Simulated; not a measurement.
## The hydrogen interstitial H_i (8-fold void) in SiO2 (P3_121) at charge +1

How does the lattice of SiO2 (P3_121) respond to H_i (8-fold void) at charge +1, and which states lie at the filling edge? The model is a cell of 72 host atoms with 1 H put in.

Calculated with an electronic-structure code; plane-wave PAW DFT, r2SCAN and PBEsol; relaxation and single points of a defect supercell at fixed charge in a uniform background.

## (1) The starting structure

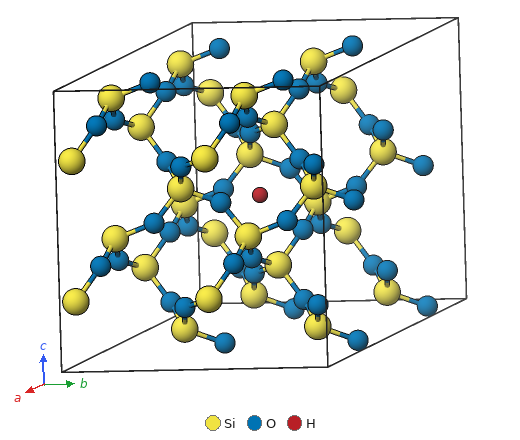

Start, viewed slightly off an axis; silicon yellow, oxygen blue, hydrogen red. Some periodic images of atoms are drawn too.

The cell holds 73 atoms: 24 Si, 48 O and 1 H. Cell: a = 9.842 Å, b = 9.842 Å, c = 10.833 Å, α = 90.0°, β = 90.0°, γ = 120.0°. It derives from SiO2 (space group P3_121). Nearest the centre at fractional (1.000, 0.173, 0.083): H73 at 0.00 Å, O54 at 2.26 Å, O6 at 2.26 Å, O59 at 2.27 Å, O7 at 2.27 Å, O13 at 2.39 Å, O44 at 2.39 Å, Si1 at 2.47 Å. The cell carries charge +1.

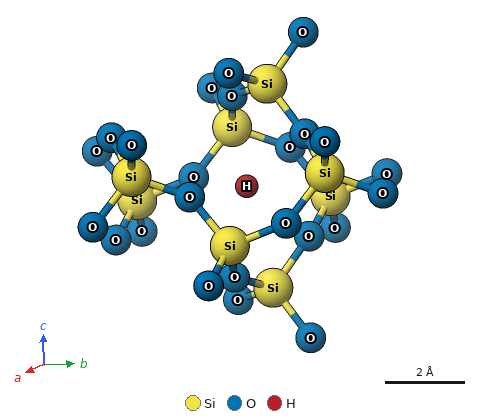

The atoms within 5 Å of the centre.

Screening for the image-charge correction: ε∞ = (2.49, 2.49, 2.52), ε0 = (4.62, 4.62, 4.85), from a response run on this crystal (DFPT, PBEsol) at that run's own cell.

The cell's shortest repeat is 9.8 Å.

## (2) Relaxation, r2SCAN

Each atom starts 0.05 Å or so off its site in a random direction: a symmetric start keeps its symmetry, and would miss off-centre moves and Jahn–Teller distortions. Forces are taken at one point at (¼, ¼, ¼). The cell holds 1 electron fewer than the neutral one, with a uniform background that keeps it neutral on the whole.

qp1.relax/input.yaml reads:

```yaml
crystal:
  lattice:
    - [9.84193665, 0.0, 0.0]
    - [-4.92096833, 8.52336716, 0.0]
    - [0.0, 0.0, 10.83277953]
  atoms:
    - { symbol: Si, position: [0.26550371, 0.26550371, 0.0] }
    - { symbol: Si, position: [0.0, 0.23449629, 0.33333333] }
    - { symbol: Si, position: [0.23449629, 0.0, 0.16666667] }
    - { symbol: O, position: [0.13450311, 0.20661616, 0.39230571] }
    - { symbol: O, position: [0.29338384, 0.42788695, 0.05897237] }
    - { symbol: O, position: [0.07211305, 0.36549689, 0.22563904] }
    - { symbol: O, position: [0.20661616, 0.13450311, 0.10769429] }
    - { symbol: O, position: [0.36549689, 0.07211305, 0.27436096] }
    - { symbol: O, position: [0.42788695, 0.29338384, 0.44102763] }
    - { symbol: Si, position: [0.26550371, 0.26550371, 0.5] }
    - { symbol: Si, position: [0.0, 0.23449629, 0.83333333] }
    - { symbol: Si, position: [0.23449629, 0.0, 0.66666667] }
    - { symbol: O, position: [0.13450311, 0.20661616, 0.89230571] }
    - { symbol: O, position: [0.29338384, 0.42788695, 0.55897237] }
    - { symbol: O, position: [0.07211305, 0.36549689, 0.72563904] }
    - { symbol: O, position: [0.20661616, 0.13450311, 0.60769429] }
    - { symbol: O, position: [0.36549689, 0.07211305, 0.77436096] }
    - { symbol: O, position: [0.42788695, 0.29338384, 0.94102763] }
    - { symbol: Si, position: [0.26550371, 0.76550371, 0.0] }
    - { symbol: Si, position: [0.0, 0.73449629, 0.33333333] }
    - { symbol: Si, position: [0.23449629, 0.5, 0.16666667] }
    - { symbol: O, position: [0.13450311, 0.70661616, 0.39230571] }
    - { symbol: O, position: [0.29338384, 0.92788695, 0.05897237] }
    - { symbol: O, position: [0.07211305, 0.86549689, 0.22563904] }
    - { symbol: O, position: [0.20661616, 0.63450311, 0.10769429] }
    - { symbol: O, position: [0.36549689, 0.57211305, 0.27436096] }
    - { symbol: O, position: [0.42788695, 0.79338384, 0.44102763] }
    - { symbol: Si, position: [0.26550371, 0.76550371, 0.5] }
    - { symbol: Si, position: [0.0, 0.73449629, 0.83333333] }
    - { symbol: Si, position: [0.23449629, 0.5, 0.66666667] }
    - { symbol: O, position: [0.13450311, 0.70661616, 0.89230571] }
    - { symbol: O, position: [0.29338384, 0.92788695, 0.55897237] }
    - { symbol: O, position: [0.07211305, 0.86549689, 0.72563904] }
    - { symbol: O, position: [0.20661616, 0.63450311, 0.60769429] }
    - { symbol: O, position: [0.36549689, 0.57211305, 0.77436096] }
    - { symbol: O, position: [0.42788695, 0.79338384, 0.94102763] }
    - { symbol: Si, position: [0.76550371, 0.26550371, 0.0] }
    - { symbol: Si, position: [0.5, 0.23449629, 0.33333333] }
    - { symbol: Si, position: [0.73449629, 0.0, 0.16666667] }
    - { symbol: O, position: [0.63450311, 0.20661616, 0.39230571] }
    - { symbol: O, position: [0.79338384, 0.42788695, 0.05897237] }
    - { symbol: O, position: [0.57211305, 0.36549689, 0.22563904] }
    - { symbol: O, position: [0.70661616, 0.13450311, 0.10769429] }
    - { symbol: O, position: [0.86549689, 0.07211305, 0.27436096] }
    - { symbol: O, position: [0.92788695, 0.29338384, 0.44102763] }
    - { symbol: Si, position: [0.76550371, 0.26550371, 0.5] }
    - { symbol: Si, position: [0.5, 0.23449629, 0.83333333] }
    - { symbol: Si, position: [0.73449629, 0.0, 0.66666667] }
    - { symbol: O, position: [0.63450311, 0.20661616, 0.89230571] }
    - { symbol: O, position: [0.79338384, 0.42788695, 0.55897237] }
    - { symbol: O, position: [0.57211305, 0.36549689, 0.72563904] }
    - { symbol: O, position: [0.70661616, 0.13450311, 0.60769429] }
    - { symbol: O, position: [0.86549689, 0.07211305, 0.77436096] }
    - { symbol: O, position: [0.92788695, 0.29338384, 0.94102763] }
    - { symbol: Si, position: [0.76550371, 0.76550371, 0.0] }
    - { symbol: Si, position: [0.5, 0.73449629, 0.33333333] }
    - { symbol: Si, position: [0.73449629, 0.5, 0.16666667] }
    - { symbol: O, position: [0.63450311, 0.70661616, 0.39230571] }
    - { symbol: O, position: [0.79338384, 0.92788695, 0.05897237] }
    - { symbol: O, position: [0.57211305, 0.86549689, 0.22563904] }
    - { symbol: O, position: [0.70661616, 0.63450311, 0.10769429] }
    - { symbol: O, position: [0.86549689, 0.57211305, 0.27436096] }
    - { symbol: O, position: [0.92788695, 0.79338384, 0.44102763] }
    - { symbol: Si, position: [0.76550371, 0.76550371, 0.5] }
    - { symbol: Si, position: [0.5, 0.73449629, 0.83333333] }
    - { symbol: Si, position: [0.73449629, 0.5, 0.66666667] }
    - { symbol: O, position: [0.63450311, 0.70661616, 0.89230571] }
    - { symbol: O, position: [0.79338384, 0.92788695, 0.55897237] }
    - { symbol: O, position: [0.57211305, 0.86549689, 0.72563904] }
    - { symbol: O, position: [0.70661616, 0.63450311, 0.60769429] }
    - { symbol: O, position: [0.86549689, 0.57211305, 0.77436096] }
    - { symbol: O, position: [0.92788695, 0.79338384, 0.94102763] }
    - { symbol: H, position: [1.0, 0.173454, 0.083333] }
  host:
    repeats: [2, 2, 2]
    atoms:
      - { symbol: Si, position: [0.53100741, 0.53100741, 0.0] }
      - { symbol: Si, position: [0.0, 0.46899259, 0.66666667] }
      # ... 7 more atoms of the perfect host
total_charge: 1
basis:
  ecutwfc: 500
  xc_grid: 2
hamiltonian:
  xc: r2scan
kpoints:
  mp_grid: { grid: [1, 1, 1], shift: [0.25, 0.25, 0.25] }
scf:
  occupations: { method: fixed }
  max_iter: 80
output:
  forces: true
  charged_corrections:
    epsilon: [2.49, 2.49, 2.52]
    static_epsilon: [4.62, 4.62, 4.85]
    defect_position: [1.0, 0.173454, 0.083333]
relax:
  f_tol: 0.02
  max_steps: 80
  random_displacement: { amplitude: 0.05, seed: 4833 }
checkpoint:
  write: "../qp1.relax.run"
  compress: false
  write_wavefunctions: true
  write_every: 100000
```

Command:

```sh
> dft run input.yaml --threads 4 --pin off --max-ram 7536MiB --backend cpu --events-out ev --progress --plain --runs-dir out
```

Numbers of over 12 decimals in the logs are rounded to 6 here.

What it wrote:

```text
[... repeated set-up lines and file paths are left out, and long positions are rounded to six places ...]
Engine: dft, aarch64-unknown-linux-gnu
Pseudopotentials: kind: paw
Pseudopotential: Si, paw, valence charge 4, recommended cutoff 500 eV (meta_gga), Si.paw
Pseudopotential: O, paw, valence charge 6, recommended cutoff 500 eV (meta_gga), O.paw
Pseudopotential: H, paw, valence charge 1, recommended cutoff 500 eV (meta_gga), H.paw
Functional definition: r2SCAN
  parameter k0 = 0.174
  parameter k1 = 0.065
  parameter a1 = 4.9479
  exchange = r2scan_x(k0 = k0, k1 = k1, a1 = a1)
  correlation = r2scan_c
Crystal: 73 atoms, lattice volume = 908.723 Å³
Basis set: ecut = 500 eV, 23025 PW (Γ), exchange–correlation on 144×144×160 points (8 copies of the dense FFT grid, shifted against one another)
Bands: 265, of which v1, the nominal top of the filled ones, is band 192 counted from 1 (191 counted from 0)
Symmetry: 1 space group operations
k-points: 1
Non-local potential: Si, projectors of the file, l = 0: 2, l = 1: 2, l = 2: 2
Non-local potential: O, projectors of the file, l = 0: 2, l = 1: 2, l = 2: 1
Non-local potential: H, projectors of the file, l = 0: 2, l = 1: 1
PAW form: soft (Blöchl's): semilocal exchange-correlation on the pseudo side does not see the compensation charge
PAW frozen core: Si, regenerated for the run's functional (the file was generated under x = pbe(κ = 0.804, μ = 0.219515), c = pbe(β = 0.066725))
PAW frozen core: O, regenerated for the run's functional (the file was generated under x = pbe(κ = 0.804, μ = 0.219515), c = pbe(β = 0.066725))
PAW one-centre angular grid: Si, 302 points (default); XC on 160 Gauss nodes
PAW one-centre angular grid: O, 302 points (default); XC on 160 Gauss nodes
PAW one-centre angular grid: H, 302 points (default); XC on 160 Gauss nodes
Initial density: superposition of atomic densities (neutral atoms scaled as one to the charged cell's electrons: chi_scale 0, normalization atom), corrected by the library's trained network
Initial wavefunctions: pseudopotential atomic-orbital guess
Functional: x = r2scan, c = r2scan; τ floored in thin density (d = 2e-4 eV/Å³)
SCF iter   1: F=—  HF=-42735.459522 eV  |F-HF|=—  |Δ(HF+E_count)|=         —  Δρ=1.89e-2  dr2=6.38e0  dr2_τ=6.80e0  ethr=1.77e-3  ⟨swp⟩=4.0  Hψ=959  notcnv=0  defer=71
preconditioner: auto → Resta (q_TF=auto, 2.363 Å⁻¹)  ε∞=2.8  [insulator: Δε(μ)=3.353 eV  Ē_g=18.246 eV  n_scr=212 (ndim 8)  ℏωp=24.1 eV  f_vac=0.109  ε∞_Penn≈2.8]
SCF iter   2: F=—  HF=-42735.632181 eV  |F-HF|=—  |Δ(HF+E_count)|=   1.73e-1  Δρ=8.30e-3  dr2=1.04e0  dr2_τ=3.68e-2  ethr=1.66e-3  ⟨swp⟩=4.0  Hψ=456  notcnv=0  defer=70
SCF iter   3: F=—  HF=-42735.406760 eV  |F-HF|=—  |Δ(HF+E_count)|=   2.25e-1  Δρ=3.06e-3  dr2=8.09e-2  dr2_τ=7.95e-3  ethr=2.72e-4  ⟨swp⟩=4.0  Hψ=329  notcnv=0  defer=71
SCF iter   4: F=—  HF=-42735.405526 eV  |F-HF|=—  |Δ(HF+E_count)|=   1.23e-3  Δρ=1.33e-3  dr2=2.13e-2  dr2_τ=1.15e-3  ethr=2.11e-5  ⟨swp⟩=3.0  Hψ=420  notcnv=0  defer=71
SCF iter   5: F=—  HF=-42735.404304 eV  |F-HF|=—  |Δ(HF+E_count)|=   1.22e-3  Δρ=8.81e-4  dr2=5.48e-3  dr2_τ=6.03e-4  ethr=5.55e-6  ⟨swp⟩=2.0  Hψ=345  notcnv=0  defer=71
SCF iter   6: F=—  HF=-42735.404442 eV  |F-HF|=—  |Δ(HF+E_count)|=   1.38e-4  Δρ=3.09e-4  dr2=8.37e-4  dr2_τ=3.77e-5  ethr=1.43e-6  ⟨swp⟩=2.0  Hψ=345  notcnv=0  defer=71
SCF iter   7: F=—  HF=-42735.404480 eV  |F-HF|=—  |Δ(HF+E_count)|=   3.87e-5  Δρ=1.08e-4  dr2=1.14e-4  dr2_τ=1.07e-5  ethr=2.18e-7  ⟨swp⟩=2.0  Hψ=412  notcnv=0  defer=71
SCF iter   8: F=-42735.404476 eV  HF=-42735.404478 eV  |F-HF|=1.48e-6  |Δ(HF+E_count)|=   2.45e-6  Δρ=3.01e-5  dr2=9.88e-6  dr2_τ=8.37e-7  ethr=2.60e-9  ⟨swp⟩=3.0  Hψ=959  notcnv=0
SCF 1 converged in 8 iterations: F = -42735.404476 eV  dr2 = 9.88e-6
  greatest PAW one-centre occupation: 0.875 electrons in one spin orbital (limit 2), on the O atom at site 6 (counted from 0), in its partial waves of l = 0
relax step   1: F+E_penalty+E_count = -42735.40447633 eV  Δ(F+E_penalty+E_count) = +0.000e0 eV  max|allowed force component| = 3.982e0 eV/Å  Δτ_max = 0.0000 Å  (8 SCF iters, dr2 threshold 1.00e-5 eV, accepted)
[... the SCF cycles and remarks between the steps are left out from here to the last step ...]
relax step   2: F+E_penalty+E_count = -42737.44479041 eV  Δ(F+E_penalty+E_count) = -2.040e0 eV  max|allowed force component| = 2.896e0 eV/Å  Δτ_max = 0.1127 Å  (6 SCF iters, dr2 threshold 1.00e-4 eV, accepted)
relax step   3: F+E_penalty+E_count = -42739.10105957 eV  Δ(F+E_penalty+E_count) = -1.656e0 eV  max|allowed force component| = 1.529e0 eV/Å  Δτ_max = 0.1955 Å  (6 SCF iters, dr2 threshold 1.00e-4 eV, accepted)
relax step   4: F+E_penalty+E_count = -42739.78766406 eV  Δ(F+E_penalty+E_count) = -6.866e-1 eV  max|allowed force component| = 2.100e0 eV/Å  Δτ_max = 0.1952 Å  (6 SCF iters, dr2 threshold 1.00e-4 eV, accepted)
relax step   5: F+E_penalty+E_count = -42740.88931566 eV  Δ(F+E_penalty+E_count) = -1.102e0 eV  max|allowed force component| = 2.753e0 eV/Å  Δτ_max = 0.1950 Å  (6 SCF iters, dr2 threshold 1.00e-4 eV, accepted)
relax step   6: F+E_penalty+E_count = -42742.07647476 eV  Δ(F+E_penalty+E_count) = -1.187e0 eV  max|allowed force component| = 7.232e-1 eV/Å  Δτ_max = 0.1995 Å  (6 SCF iters, dr2 threshold 1.00e-4 eV, accepted)
relax step   7: F+E_penalty+E_count = -42742.32103038 eV  Δ(F+E_penalty+E_count) = -2.446e-1 eV  max|allowed force component| = 6.767e-1 eV/Å  Δτ_max = 0.1946 Å  (6 SCF iters, dr2 threshold 3.61e-5 eV, accepted)
relax step   8: F+E_penalty+E_count = -42742.45078298 eV  Δ(F+E_penalty+E_count) = -1.298e-1 eV  max|allowed force component| = 4.247e-1 eV/Å  Δτ_max = 0.2000 Å  (6 SCF iters, dr2 threshold 3.16e-5 eV, accepted)
relax step   9: F+E_penalty+E_count = -42742.48410357 eV  Δ(F+E_penalty+E_count) = -3.332e-2 eV  max|allowed force component| = 2.628e-1 eV/Å  Δτ_max = 0.1250 Å  (4 SCF iters, dr2 threshold 7.11e-5 eV, accepted)
relax step  10: F+E_penalty+E_count = -42742.49996411 eV  Δ(F+E_penalty+E_count) = -1.586e-2 eV  max|allowed force component| = 2.824e-1 eV/Å  Δτ_max = 0.1284 Å  (5 SCF iters, dr2 threshold 2.64e-5 eV, accepted)
relax step  11: F+E_penalty+E_count = -42742.50478919 eV  Δ(F+E_penalty+E_count) = -4.825e-3 eV  max|allowed force component| = 1.128e-1 eV/Å  Δτ_max = 0.1146 Å  (6 SCF iters, dr2 threshold 3.05e-5 eV, accepted)
relax step  12: F+E_penalty+E_count = -42742.50551076 eV  Δ(F+E_penalty+E_count) = -7.216e-4 eV  max|allowed force component| = 9.069e-2 eV/Å  Δτ_max = 0.0464 Å  (7 SCF iters, dr2 threshold 2.03e-6 eV, accepted)
relax step  13: F+E_penalty+E_count = -42742.50625932 eV  Δ(F+E_penalty+E_count) = -7.486e-4 eV  max|allowed force component| = 6.328e-2 eV/Å  Δτ_max = 0.0133 Å  (6 SCF iters, dr2 threshold 1.31e-6 eV, accepted)
relax step  14: F+E_penalty+E_count = -42742.50655796 eV  Δ(F+E_penalty+E_count) = -2.986e-4 eV  max|allowed force component| = 2.327e-2 eV/Å  Δτ_max = 0.0102 Å  (6 SCF iters, dr2 threshold 1.95e-6 eV, accepted)
SCF iter   1: F=—  HF=-42742.505806 eV  |F-HF|=—  |Δ(HF+E_count)|=         —  Δρ=1.77e-4  dr2=1.82e-4  dr2_τ=2.08e-3  ethr=5.01e-7  ⟨swp⟩=5.0  Hψ=525  notcnv=0  defer=71
SCF iter   2: F=—  HF=-42742.505888 eV  |F-HF|=—  |Δ(HF+E_count)|=   8.21e-5  Δρ=1.03e-4  dr2=6.51e-5  dr2_τ=3.34e-6  ethr=4.74e-8  ⟨swp⟩=2.0  Hψ=467  notcnv=0  defer=71
SCF iter   3: F=—  HF=-42742.506635 eV  |F-HF|=—  |Δ(HF+E_count)|=   7.48e-4  Δρ=3.29e-5  dr2=6.02e-6  dr2_τ=1.32e-6  ethr=1.70e-8  ⟨swp⟩=2.0  Hψ=388  notcnv=0  defer=69
SCF iter   4: F=—  HF=-42742.506635 eV  |F-HF|=—  |Δ(HF+E_count)|=   4.97e-7  Δρ=1.30e-5  dr2=8.11e-7  dr2_τ=8.42e-8  ethr=1.57e-9  ⟨swp⟩=2.0  Hψ=386  notcnv=0  defer=69
SCF iter   5: F=—  HF=-42742.506635 eV  |F-HF|=—  |Δ(HF+E_count)|=   2.82e-7  Δρ=6.01e-6  dr2=2.63e-7  dr2_τ=4.25e-8  ethr=2.11e-10  ⟨swp⟩=2.0  Hψ=388  notcnv=0  defer=69
SCF iter   6: F=-42742.506635 eV  HF=-42742.506635 eV  |F-HF|=5.41e-9  |Δ(HF+E_count)|=   5.54e-8  Δρ=1.74e-6  dr2=1.75e-8  dr2_τ=1.72e-9  ethr=2.60e-11  ⟨swp⟩=5.0  Hψ=800  notcnv=0
SCF 15 converged in 6 iterations: F = -42742.506635 eV  dr2 = 1.75e-8
relax step  15: F+E_penalty+E_count = -42742.50663520 eV  Δ(F+E_penalty+E_count) = -7.724e-5 eV  max|allowed force component| = 3.524e-3 eV/Å  Δτ_max = 0.0040 Å  (6 SCF iters, accepted)
NSCF: frozen V_eff on 1 k-points
the band table was solved once a step of the walk had ended and its energy, with any forces and stress, was formed, with the checks that follow a solve (1421 applications of the Hamiltonian). They found nothing against the state; [...]
iter 1 solved again at ethr=4.57e-12 eV; its pass at ethr=3.10e-3 eV (dr2=1.75e-8 eV) is discarded
SCF iter   1: F=—  HF=-42742.506635 eV  |F-HF|=—  |Δ(HF+E_count)|=         —  Δρ=1.74e-6  dr2=1.75e-8  dr2_τ=1.72e-9  ethr=4.57e-12  ⟨swp⟩=1.0  Hψ=736  notcnv=0
SCF iter   2: F=-42742.506635 eV  HF=-42742.506635 eV  |F-HF|=1.35e-9  |Δ(HF+E_count)|=  8.88e-10  Δρ=7.96e-7  dr2=3.97e-9  dr2_τ=1.12e-10  ethr=4.56e-12  ⟨swp⟩=3.0  Hψ=603  notcnv=0
SCF 16 converged in 2 iterations: F = -42742.506635 eV  dr2 = 3.97e-9
NSCF: frozen V_eff on 1 k-points
the band table was solved once a step of the walk had ended and its energy, with any forces and stress, was formed, with the checks that follow a solve (906 applications of the Hamiltonian). They found nothing against the state; [...]
SCF converged after 2 iterations
Free energy (F): -42742.506635 eV
Harris-Foulkes:  -42742.506635 eV  (|F-HF|=1.35e-9)
Internal energy: -42742.506635 eV  (E = F + TS)
E sigma→0 (E₀):  -42742.506635 eV
Fermi energy:    2.123089 eV
--- Per-component energies (eV) ---
  E_band       = -1940.599974
  E_kinetic    = 9719.757176
  E_local      = -23600.558810  (includes V_loc(G=0)·N_el)
  E_nonlocal   = 2829.623289
  E_hartree    = 8487.082241
  E_xc         = -4802.292620
  E_vxc        = -6355.931280  (∫ρ·V_xc dr)
  E_paw        = -20203.411293  (= ΣΔE_a)
  E_vpaw       = -1906.832189  (= ΣTr[D̂ρ^β])
  E_aug_tail   = 0.050347  (compensation charges beyond the density's cutoff)
  E_vtau       = 399.127166  (kinetic-family band-sum trace: ∫τ·v_τ [+ j·A + Jᵃ·Aᵃ] dr)
  E_ewald      = -15169.389409
  E_core_change = -3.367556  (= ΣΔE_core)
  E_smearing   = -0.000000  (= −TS)
  E_closure    = 0.000000  (closes the sum)
  E_deformation_potential = 11.912070  (in the stress; not in F)
  Σ components = -42742.506635   (vs F -42742.506635, Δ=0.00e0)
--- Forces (eV/Å), atoms counted from 1 ---
  atom   1  Si     0.00089333     0.00136659     0.00225413
  atom   2  Si    -0.00020857     0.00054830    -0.00352653
  [... 2 atoms left out ...]
  atom   5  O      0.00054582    -0.00169560    -0.00097439
  atom   6  O     -0.00024185     0.00063764     0.00188833
  atom   7  O     -0.00046564    -0.00022294    -0.00016344
  [... 5 atoms left out ...]
  atom  13  O     -0.00076562    -0.00020326    -0.00051694
  [... 25 atoms left out ...]
  atom  39  Si    -0.00059555     0.00266605    -0.00298449
  [... 4 atoms left out ...]
  atom  44  O      0.00134207     0.00042630     0.00128807
  [... 9 atoms left out ...]
  atom  54  O      0.00102670     0.00027480     0.00269398
  [... 4 atoms left out ...]
  atom  59  O      0.00122846    -0.00138003    -0.00111812
  [... 13 atoms left out ...]
  atom  73  H      0.00079478    -0.00044557    -0.00177186
  max |Σ_I F_I| component: 3.23e-3 eV/Å
--- Charged-cell corrections in eV (Makov–Payne, q = +1.000 e, ε = [4.620, 4.620, 4.850]) ---
  F (periodic)     = -42742.506635  (uncorrected; the corrections below are reported, never added to it)
  E_corr1          = +0.449638  (monopole, q²α_M/2ε̄L, of the cell on which ε is isotropic)
  F Makov-Payne    = -42742.056997  (F + E_corr1; no measured alignment; for a localised charge, not one spread in a band: unchecked)
  no potential alignment in this run, which stands beside a crystal: run the host's input off dft write-host-input, and read the two finished runs by dft place-levels (neither reads a slab, a wire or a sheet, whose cell leaves a vacuum)
--- Band table (eV) ---
  k-point 0: bands = ["-19.8893", "-18.1282", "-18.0268", "-17.9306", [... 257 left out ...] "14.9704", "15.0097", "15.0717", "15.1215"]
--- Relaxed structure (15 steps of the walk, 15 accepted, 0 SCFs on fresh bases) ---
  F+E_penalty+E_count = -42742.50663520 eV   max|allowed force component| = 3.524e-3 eV/Å
  atoms:
    - { symbol: Si, position: [0.275709, 0.264104, 0.002331] }
    - { symbol: Si, position: [-0.002555, 0.231378, 0.327689] }
    [... 2 atoms left out ...]
    - { symbol: O, position: [0.305513, 0.428124, 0.059765] }
    - { symbol: O, position: [0.070731, 0.352245, 0.209565] }
    - { symbol: O, position: [0.211785, 0.132237, 0.108235] }
    [... 5 atoms left out ...]
    - { symbol: O, position: [0.138126, 0.208287, 0.897983] }
    [... 25 atoms left out ...]
    - { symbol: Si, position: [0.725546, -0.012414, 0.168476] }
    [... 4 atoms left out ...]
    - { symbol: O, position: [0.858303, 0.068151, 0.273755] }
    [... 9 atoms left out ...]
    - { symbol: O, position: [0.928560, 0.284369, 0.958235] }
    [... 4 atoms left out ...]
    - { symbol: O, position: [0.790160, 0.923162, 0.059583] }
    [... 13 atoms left out ...]
    - { symbol: H, position: [0.995449, 0.314958, 0.032431] }
```

Elapsed: 3.5 min, on 4 threads of Arm Neoverse V2, shared host; peak memory 2.1 GiB.

(Continued in part 2 of 2.)

[Logs are printed without paths, hosts, clocks, repeated set-up lines and the standing remarks that a program may print on its own settings, such as how far it seeks lower states.]

[Hosts, paths, dates, database ids (printed as entryN), source tags and the programs' standing remarks are cut or masked in the printed files.]

[A defect's name tells the site on which it was built; relaxed atoms can leave that site.]

[For some hosts the program warned that the k-mesh of the response run may be too coarse for force constants and the static dielectric constant; such warnings are not shown here.]
